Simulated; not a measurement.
# Where the muon stops in CaCl2

Wanted: stable muon positions in CaCl2, their energies and their couplings to electrons and nuclei. The muon is a hydrogen atom in the runs.

Method: DFT, PBE, plane-wave PAW, PAW set soft_2, spin-polarised where the cell is neutral, scalar-relativistic.

## (1) Starting point

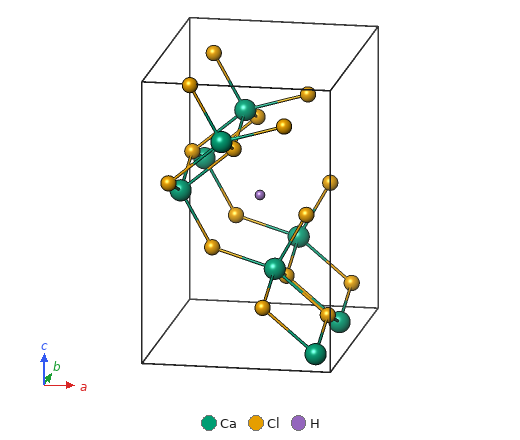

Start, viewed slightly off an axis; calcium teal, chlorine orange, hydrogen purple.

The cell holds 25 atoms: 8 Ca, 16 Cl and 1 H. Its edges and angles: a = 7.625 Å, b = 10.283 Å, c = 11.578 Å, α = 90.0°, β = 90.0°, γ = 90.0°. It derives from CaCl2. Nearest the centre at fractional (0.221, 0.364, 0.822): H25 at 0.00 Å, Cl13 at 3.21 Å, Cl23 at 3.27 Å, Cl17 at 3.39 Å, Cl24 at 3.45 Å, Cl9 at 3.46 Å, Ca7 at 3.49 Å, Cl15 at 3.55 Å. The cell carries charge +1.

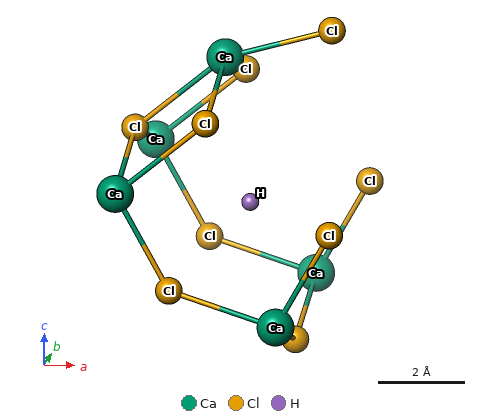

The atoms within 5 Å of the centre.

## (2) Start at (0.221, 0.364, 0.822), cell charge +1

The muon is put into a void, 3.21 Å from the nearest atom. The cell has one electron fewer, as for a bare positive muon.

Input file input.yaml:

```yaml
crystal:
  lattice:
    - [-7.624542, 0.0, 0.0]
    - [0.0, -10.282864, 0.0]
    - [0.0, 0.0, 11.577878]
  atoms:
    - { symbol: Ca, position: [0.359956, 0.125, 0.6186] }
    - { symbol: Ca, position: [0.359956, 0.625, 0.6186] }
    - { symbol: Ca, position: [0.859956, 0.125, 0.8814] }
    - { symbol: Ca, position: [0.859956, 0.625, 0.8814] }
    - { symbol: Ca, position: [0.640044, 0.375, 0.3814] }
    - { symbol: Ca, position: [0.640044, 0.875, 0.3814] }
    - { symbol: Ca, position: [0.140044, 0.375, 0.1186] }
    - { symbol: Ca, position: [0.140044, 0.875, 0.1186] }
    - { symbol: Cl, position: [0.358634, 0.375, 0.536878] }
    - { symbol: Cl, position: [0.358634, 0.875, 0.536878] }
    - { symbol: Cl, position: [0.641366, 0.125, 0.463122] }
    - { symbol: Cl, position: [0.641366, 0.625, 0.463122] }
    - { symbol: Cl, position: [0.858634, 0.375, 0.963122] }
    - { symbol: Cl, position: [0.858634, 0.875, 0.963122] }
    - { symbol: Cl, position: [0.141366, 0.125, 0.036878] }
    - { symbol: Cl, position: [0.141366, 0.625, 0.036878] }
    - { symbol: Cl, position: [0.52742, 0.125, 0.815475] }
    - { symbol: Cl, position: [0.52742, 0.625, 0.815475] }
    - { symbol: Cl, position: [0.97258, 0.375, 0.315475] }
    - { symbol: Cl, position: [0.97258, 0.875, 0.315475] }
    - { symbol: Cl, position: [0.47258, 0.375, 0.184525] }
    - { symbol: Cl, position: [0.47258, 0.875, 0.184525] }
    - { symbol: Cl, position: [0.02742, 0.125, 0.684525] }
    - { symbol: Cl, position: [0.02742, 0.625, 0.684525] }
    - { symbol: H, position: [0.22071, 0.36375, 0.8218] }
total_charge: 1
kpoints:
  mp_grid: { grid: [2, 1, 1] }
scf:
  lower_state_search: "off"
  occupations: { method: fermi_dirac, width: 0.02 }
hamiltonian:
  xc: pbe
output:
  efg:
    contact_densities: true
    quadrupole_moments_barn: { Ca: -0.0408, Cl: -0.08112 }
  forces: true
# [... lines on directions and stored grids left out ...]
relax:
  f_tol: 0.03
  max_steps: 35
```

Started as:

```sh
dft run input.yaml --threads 2 --pin off --max-ram 5120MiB --backend cpu --events-out ev --progress --plain --runs-dir out
```

Numbers of over 12 decimals in the logs are rounded to 6 here.

The log of the run:

```text
Engine: dft, aarch64-unknown-linux-gnu
Pseudopotentials: kind: paw
Pseudopotential: Ca, paw, valence charge 10, recommended cutoff 420 eV (normal), Ca.paw
Pseudopotential: Cl, paw, valence charge 7, recommended cutoff 420 eV (normal), Cl.paw
Pseudopotential: H, paw, valence charge 1, recommended cutoff 420 eV (normal), H.paw
Functional definition: PBE
  parameter kappa = 0.804
  parameter beta = 0.066725
  exchange = pbe_x(kappa = kappa, mu = beta*pi^2/3)
  correlation = pbe_c(beta = beta)
Crystal: 25 atoms, lattice volume = 907.730 Å³
Basis set: ecut = 420 eV, 17757 PW (Γ), exchange–correlation on 108×144×160 points (8 copies of the dense FFT grid, shifted against one another)
Bands: 121, of which v1, the nominal top of the filled ones, is band 96 counted from 1 (95 counted from 0)
Symmetry: 1 space group operations
Space group: P1 (ITA 1), of the structure as read, at distance tolerance 9.7e-5 Å
k-points: 2
Non-local potential: Ca, projectors of the file, l = 0: 3, l = 1: 2, l = 2: 2
Non-local potential: Cl, projectors of the file, l = 0: 2, l = 1: 2, l = 2: 2
Non-local potential: H, projectors of the file, l = 0: 2, l = 1: 1
PAW form: soft (Blöchl's): semilocal exchange-correlation on the pseudo side does not see the compensation charge
PAW one-centre angular grid: Ca, 110 points (default); XC on 64 Gauss nodes
PAW one-centre angular grid: Cl, 110 points (default); XC on 64 Gauss nodes
PAW one-centre angular grid: H, 110 points (default); XC on 64 Gauss nodes
Initial density: superposition of atomic densities (neutral atoms scaled as one to the charged cell's electrons: chi_scale 0, normalization atom), corrected by the library's trained network
Initial wavefunctions: pseudopotential atomic-orbital guess
Functional: x = pbe(κ = 0.804, μ = 0.219515), c = pbe(β = 0.066725)
SCF iter   1: F=—  HF=-31877.451904 eV  |F-HF|=—  |Δ(HF+E_count)|=         —  Δρ=1.81e-2  dr2=8.48e0  ethr=1.77e-3  ⟨swp⟩=14.5  Hψ=1671  notcnv=0  defer=1
preconditioner: auto → Resta (q_TF=auto, 2.106 Å⁻¹)  ε∞=3.0  [insulator: Δε(μ)=2.648 eV  Ē_g=9.930 eV  σ=0.020 eV  W_gap=1.00  n_scr=148 (ndim 8)  ℏωp=13.9 eV  f_vac=0.252  D(μ)=0.00/eV (n_scr^D=0)  ε∞_Penn≈3.0]
SCF iter   2: F=—  HF=-31875.066973 eV  |F-HF|=—  |Δ(HF+E_count)|=    2.38e0  Δρ=5.77e-3  dr2=7.80e-1  ethr=1.77e-3  ⟨swp⟩=3.5  Hψ=389  notcnv=0  defer=41
SCF iter   3: F=—  HF=-31874.938824 eV  |F-HF|=—  |Δ(HF+E_count)|=   1.28e-1  Δρ=1.00e-2  dr2=2.69e0  ethr=4.06e-4  ⟨swp⟩=5.5  Hψ=351  notcnv=0  defer=41  recentre
SCF iter   4: F=—  HF=-31875.118428 eV  |F-HF|=—  |Δ(HF+E_count)|=   1.80e-1  Δρ=7.30e-3  dr2=1.55e0  ethr=4.06e-4  ⟨swp⟩=4.0  Hψ=370  notcnv=0  defer=31
[...]
SCF converged after 6 iterations
Free energy (F): -31879.239828 eV
Harris-Foulkes:  -31879.239827 eV  (|F-HF|=1.58e-8)
Internal energy: -31879.239828 eV  (E = F + TS)
E sigma→0 (E₀):  -31879.239828 eV
Fermi energy:    2.018717 eV
[...]
--- Forces (eV/Å), atoms counted from 1 ---
  atom   1  Ca    -0.00201980    -0.00437378     0.00206115
  atom   2  Ca     0.00135332    -0.00311045     0.00291148
  atom   3  Ca    -0.00148910     0.00396780     0.00153724
  atom   4  Ca    -0.00145756    -0.00890710    -0.00564348
  atom   5  Ca    -0.00427865    -0.00320865     0.00149716
  atom   6  Ca    -0.00938663    -0.00095552    -0.00696036
  atom   7  Ca    -0.00186419     0.00667463     0.00312980
  atom   8  Ca     0.00160282    -0.00101708     0.00036761
[...]
atom  22  Cl     0.00040067    -0.00313794     0.00092253
  atom  23  Cl    -0.00635464    -0.02499245     0.00464873
  atom  24  Cl    -0.00435314     0.00939691     0.00377451
  atom  25  H      0.00824674     0.02406819    -0.01041610
  max |Σ_I F_I| component: 1.86e-5 eV/Å
--- PAW observables at the nuclei: V_zz in 10²¹ V/m², potentials from the cell's mean, atoms counted from 1 ---
[...]
atom  24  Cl V_zz =    +9.899006   η = 0.8031   by run symmetry: allowed   C_q = -19.4166 MHz
            electrostatic potential = -1770.129723 V   contact ρ = 24094.191863 e/Å³
  atom  25  H  V_zz =    +0.648847   η = 0.1078   by run symmetry: allowed
            electrostatic potential = -31.713140 V   contact ρ = 2.136144 e/Å³
--- Band table (eV) ---
  k-point 0: bands = [... 92 lower, -0.5786, -0.5182, -0.5065, -0.4440, 4.4724, 5.1154, 5.2405, 5.3024, ... 21 higher]
  k-point 1: bands = [... 92 lower, -0.5822, -0.5534, -0.5264, -0.4585, 4.8545, 5.2064, 5.2780, 5.3601, ... 21 higher]
--- Relaxed structure (21 steps of the walk, 20 accepted, 0 SCFs on fresh bases) ---
  F+E_penalty+E_count = -31879.23982751 eV   max|allowed force component| = 2.499e-2 eV/Å
  atoms:
    - { symbol: Ca, position: [0.390069, 0.116164, 0.622270] }
    - { symbol: Ca, position: [0.377316, 0.625460, 0.619208] }
    - { symbol: Ca, position: [0.847316, 0.134784, 0.905010] }
    - { symbol: Ca, position: [0.866881, 0.621549, 0.888758] }
    - { symbol: Ca, position: [0.645764, 0.370801, 0.385350] }
    - { symbol: Ca, position: [0.631353, 0.873914, 0.367900] }
    - { symbol: Ca, position: [0.126585, 0.381925, 0.142515] }
    - { symbol: Ca, position: [0.150996, 0.875245, 0.110547] }
    - { symbol: Cl, position: [0.405216, 0.368851, 0.563470] }
    - { symbol: Cl, position: [0.338023, 0.874166, 0.536472] }
    - { symbol: Cl, position: [0.659485, 0.114754, 0.466983] }
    - { symbol: Cl, position: [0.634551, 0.628605, 0.455116] }
    - { symbol: Cl, position: [0.834630, 0.382054, 0.984025] }
    - { symbol: Cl, position: [0.951613, 0.880303, 0.901216] }
    - { symbol: Cl, position: [0.106293, 0.132684, 0.067324] }
    - { symbol: Cl, position: [0.141766, 0.621518, 0.044674] }
[...]
- { symbol: Cl, position: [0.462812, 0.362927, 0.196022] }
    - { symbol: Cl, position: [0.486912, 0.887687, 0.163788] }
    - { symbol: Cl, position: [0.043321, 0.219209, 0.707235] }
    - { symbol: Cl, position: [0.049397, 0.528518, 0.700732] }
    - { symbol: H, position: [0.052130, 0.362947, 0.706662] }
```

It took 2.3 min on 2 threads of Arm Neoverse V2, shared host; peak memory 1.4 GiB.

The steps of the relaxation:

```tsv
step	energy less that of the first step (eV)	largest force component (eV/Å)
1	0.0000	0.3341
2	-0.2859	0.4043
3	-0.5712	0.7095
4	-0.9674	1.2031
5	-1.6140	1.9685
6	-2.6383	2.7106
7	-3.6269	0.6803
8	-3.9654	0.2807
9	-4.0250	0.6760
10	-4.0914	0.1661
11	-4.1550	0.1886
12	-4.2323	0.1521
13	-4.2829	0.3572
14	-4.3052	0.1916
15	-4.3214	0.1435
16	-4.3180	0.1453
17	-4.3399	0.0780
18	-4.3445	0.0366
19	-4.3479	0.0356
20	-4.3501	0.0259
21	-4.3510	0.0250
```

Relaxation step 16 was tried and not accepted.

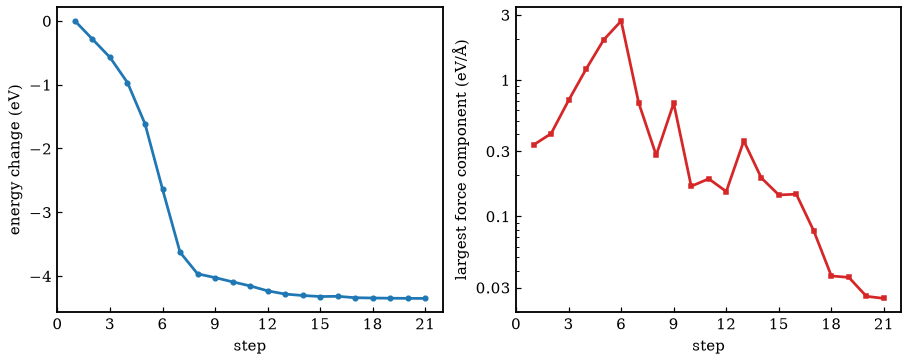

Energy and largest force along the relaxation.

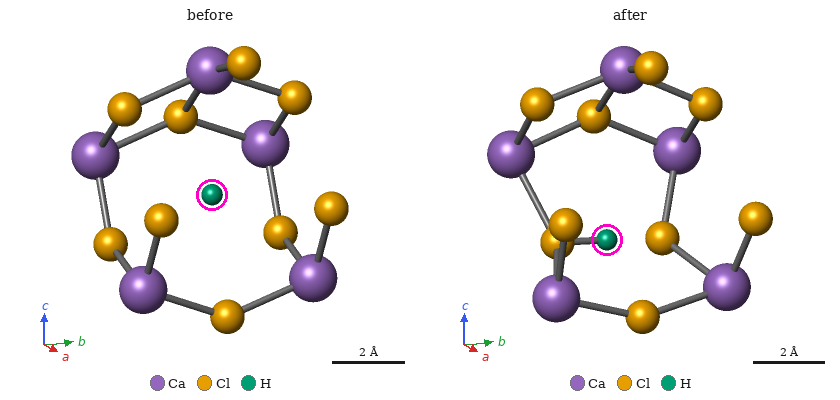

Before and after: the atoms that start within 5 Å of the centre. H25, which moves most, is ringed if it is among them.

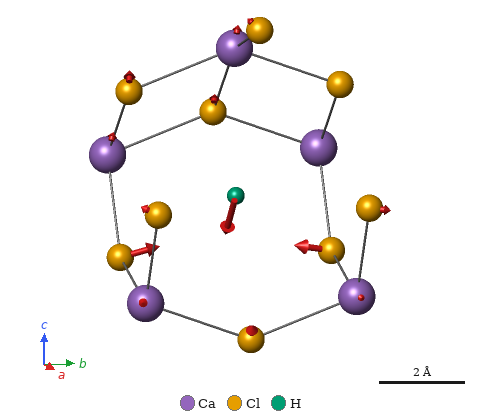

Displacements in the relaxation near the centre, scaled; the longest in the cell stands for 1.85 Å.

The atoms that moved most (Å):

```tsv
atom	dx	dy	dz	length
H25	1.285	0.008	-1.333	1.852
Cl24	-0.168	0.992	0.188	1.024
Cl23	-0.121	-0.969	0.263	1.011
Cl14	-0.709	-0.055	-0.717	1.010
Cl9	-0.355	0.063	0.308	0.474
Cl15	0.267	-0.079	0.353	0.449
Cl19	-0.096	-0.087	0.375	0.396
Cl18	-0.132	-0.331	-0.034	0.358
```

Final coordinates:

```xyz
25
Lattice="-7.6245 0.0000 0.0000 0.0000 -10.2829 0.0000 0.0000 0.0000 11.5779" Properties=species:S:1:pos:R:3 pbc="T T T"
Ca   -2.9741   -1.1945    7.2046
Ca   -2.8769   -6.4315    7.1691
Ca   -6.4604   -1.3860   10.4781
Ca   -6.6096   -6.3913   10.2899
Ca   -4.9237   -3.8129    4.4615
Ca   -4.8138   -8.9863    4.2595
Ca   -0.9652   -3.9273    1.6500
Ca   -1.1513   -9.0000    1.2799
Cl   -3.0896   -3.7928    6.5238
Cl   -2.5773   -8.9889    6.2112
Cl   -5.0283   -1.1800    5.4067
Cl   -4.8382   -6.4639    5.2693
Cl   -6.3637   -3.9286   11.3929
Cl   -7.2556   -9.0520   10.4342
Cl   -0.8104   -1.3644    0.7795
Cl   -1.0809   -6.3910    0.5172
Cl   -4.0169   -1.0206    9.5739
Cl   -4.1537   -6.7582    9.4074
Cl   -7.5113   -3.9430    4.0272
Cl   -7.3312   -8.8408    3.4646
Cl   -3.5287   -3.7319    2.2695
Cl   -3.7125   -9.1280    1.8963
Cl   -0.3303   -2.2541    8.1883
Cl   -0.3766   -5.4347    8.1130
H    -0.3975   -3.7321    8.1816
```

Nearest to the muon at the end: Cl 1.48 Å, Cl 1.70 Å, Cl 3.16 Å, Cl 3.62 Å, Ca 3.64 Å, Ca 3.68 Å. The second moment of the nuclear dipoles gives a zero-field width Δ of 0.134 μs⁻¹.

## (3) Start at (0.221, 0.364, 0.822), neutral cell

The muon is put into a void, 3.21 Å from the nearest atom. The cell keeps the electron, as for muonium.

input.yaml, as its differences from that of step 2:

```diff
@@ -30,4 +30,5 @@
     - { symbol: Cl, position: [0.02742, 0.625, 0.684525] }
-    - { symbol: H, position: [0.22071, 0.36375, 0.8218] }
-total_charge: 1
+    - { symbol: H, position: [0.22071, 0.36375, 0.8218], spin: 0.8 }
+magnetization:
+  spin_polarized: true
 kpoints:
```

The log of the run:

```text
[...]
Crystal: 25 atoms, lattice volume = 907.730 Å³
Basis set: ecut = 420 eV, 17757 PW (Γ), exchange–correlation on 108×144×160 points (8 copies of the dense FFT grid, shifted against one another)
Bands: 122, of which v1, the nominal top of the filled ones, is band 97 counted from 1 (96 counted from 0)
Symmetry: 1 space group operations
[...]
k-points: 2
[...]
Starting moments: Σ|m| = 0.8 μB on 1 of 25 sites
[...]
SCF iter   1: F=—  HF=-31892.123386 eV  |F-HF|=—  |Δ(HF+E_count)|=         —  Δρ=2.65e-2 (↑2.59e-2 ↓2.65e-2)  dr2=5.04e1  dr2_m=2.13e-2  M=1.000 μB ∫|m|=1.253 μB  β_m=1.00  ethr=3.10e-3  ⟨swp⟩=14.0  Hψ=3206  notcnv=0  defer=2
[...]
spin=Collinear: Resta preconditioning applied to the charge; magnetization (m = ρ↑ − ρ↓) channel mixes plain (no charge-response kernel on spin).
[...]
- { symbol: Ca, position: [0.870444, 0.624008, 0.877468] }
    - { symbol: Ca, position: [0.627191, 0.375088, 0.377360] }
    - { symbol: Ca, position: [0.626989, 0.875044, 0.376766] }
    - { symbol: Ca, position: [0.126428, 0.374949, 0.121034] }
    - { symbol: Ca, position: [0.127187, 0.874767, 0.120709] }
    - { symbol: Cl, position: [0.362695, 0.374722, 0.544060] }
    - { symbol: Cl, position: [0.362420, 0.874744, 0.543266] }
    - { symbol: Cl, position: [0.634784, 0.124869, 0.454366] }
    - { symbol: Cl, position: [0.634674, 0.625291, 0.454442] }
    - { symbol: Cl, position: [0.856387, 0.374682, 0.957869] }
    - { symbol: Cl, position: [0.863936, 0.874715, 0.953716] }
    - { symbol: Cl, position: [0.134848, 0.125142, 0.043744] }
    - { symbol: Cl, position: [0.134920, 0.624575, 0.043373] }
[...]
- { symbol: Cl, position: [0.461222, 0.375009, 0.180860] }
    - { symbol: Cl, position: [0.462383, 0.874791, 0.179621] }
    - { symbol: Cl, position: [0.035182, 0.125693, 0.680097] }
    - { symbol: Cl, position: [0.035022, 0.623263, 0.680255] }
    - { symbol: H, position: [0.256072, 0.368756, 0.841617] }
[key lines of the parts left out:]
SCF converged after 7 iterations
Magnetization: 1.0000 μB (97.0000 up, 96.0000 down)
Free energy (F): -31875.972949 eV
Fermi energy:    1.674466 eV
```

The job ended after 99 s (2 threads; peak memory 1.6 GiB; 3.2 min of CPU time).

Relaxation path:

```tsv
step	energy less that of the first step (eV)	largest force component (eV/Å)
1	0.0000	0.0590
2	-0.0249	0.0276
3	-0.0302	0.0182
4	-0.0329	0.0179
5	-0.0359	0.0186
```

The atoms that moved most (Å):

```tsv
atom	dx	dy	dz	length
H25	-0.270	-0.051	0.229	0.358
Cl14	-0.040	0.003	-0.109	0.116
Cl11	0.050	0.001	-0.101	0.113
Ca6	0.100	0.000	-0.054	0.113
Cl12	0.051	-0.003	-0.100	0.113
Ca5	0.098	-0.001	-0.047	0.109
Ca7	0.104	0.001	0.028	0.108
Ca8	0.098	0.002	0.024	0.101
```

The relaxed structure:

```cif
data_structure
_symmetry_space_group_name_H-M 'P 1'
_symmetry_Int_Tables_number 1
_cell_length_a 7.6245
_cell_length_b 10.2829
_cell_length_c 11.5779
_cell_angle_alpha 90.000
_cell_angle_beta 90.000
_cell_angle_gamma 90.000
_cell_volume 907.73
loop_
_atom_site_label
_atom_site_type_symbol
_atom_site_fract_x
_atom_site_fract_y
_atom_site_fract_z
_atom_site_occupancy
Ca1 Ca 0.37048 0.12466 0.62101 1
Ca2 Ca 0.37021 0.62487 0.62097 1
Ca3 Ca 0.87100 0.12546 0.87746 1
Ca4 Ca 0.87044 0.62401 0.87747 1
Ca5 Ca 0.62719 0.37509 0.37736 1
Ca6 Ca 0.62699 0.87504 0.37677 1
Ca7 Ca 0.12643 0.37495 0.12103 1
Ca8 Ca 0.12719 0.87477 0.12071 1
Cl9 Cl 0.36269 0.37472 0.54406 1
Cl10 Cl 0.36242 0.87474 0.54327 1
Cl11 Cl 0.63478 0.12487 0.45437 1
Cl12 Cl 0.63467 0.62529 0.45444 1
Cl13 Cl 0.85639 0.37468 0.95787 1
Cl14 Cl 0.86394 0.87471 0.95372 1
Cl15 Cl 0.13485 0.12514 0.04374 1
Cl16 Cl 0.13492 0.62457 0.04337 1
Cl17 Cl 0.53613 0.12176 0.81774 1
Cl18 Cl 0.53559 0.62697 0.81779 1
Cl19 Cl 0.96229 0.37511 0.31850 1
Cl20 Cl 0.96222 0.87480 0.31771 1
Cl21 Cl 0.46122 0.37501 0.18086 1
Cl22 Cl 0.46238 0.87479 0.17962 1
Cl23 Cl 0.03518 0.12569 0.68010 1
Cl24 Cl 0.03502 0.62326 0.68025 1
H25 H 0.25607 0.36876 0.84162 1
```

Nearest to the muon at the end: Cl 3.33 Å, Cl 3.33 Å, Ca 3.38 Å, Cl 3.42 Å, Cl 3.54 Å, Cl 3.55 Å. The cell keeps 1.00 μB; muon coupling A_iso 4599 MHz.

[end of part 1 of 2]

[Logs are printed without paths, hosts, clocks, repeated set-up lines and the standing remarks that a program may print on its own settings, such as how far it seeks lower states.]

[Hosts, paths, dates, database ids (printed as entryN), source tags and the programs' standing remarks are cut or masked in the printed files.]
